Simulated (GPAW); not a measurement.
# ZnO: how losses change with momentum transfer

Zincite (ZnO) in the hexagonal space group P6₃mc, a = 3.249 Å and c = 5.206 Å. GPAW computed the loss function with LDA in the random-phase approximation, with local fields, on 12 × 12 × 6 k-points and with Lorentzian lines of 0.30 eV full width. Each curve belongs to one momentum that the fast electron hands over, and is widened by a Gaussian of 0.8 eV, much as a spectrometer would do.

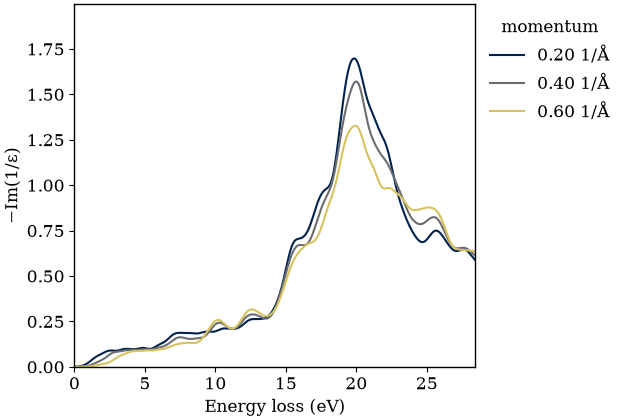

| momentum (1/Å) | highest point (eV) | its height |
| --- | --- | --- |
| 0.20 | 19.9 | 1.70 |
| 0.40 | 20.0 | 1.57 |
| 0.60 | 19.9 | 1.33 |

The highest point hardly moves, staying within 0.2 eV, while its height goes from 1.70 to 1.33. The momentum points along the main axis.

Small ripples in the curves can come from the mesh.

Measured cost of this study's runs, whether or not they are used above (GPAW, LDA, ZnO, 4 atoms, cutoff 400 eV), all on 1 thread of Arm Neoverse V2, shared host:

| run | k-mesh | local-field cutoff | wall time |
| --- | --- | --- | --- |
| SCF | 9×9×5 | – | 16 s |
| states at fixed density | 12×12×6 | – | 90 s |
| loss spectrum | 12×12×6 | 30 eV | 17 s |

Each time is that of one step. Some steps read the files of earlier runs, which need not all be listed here.
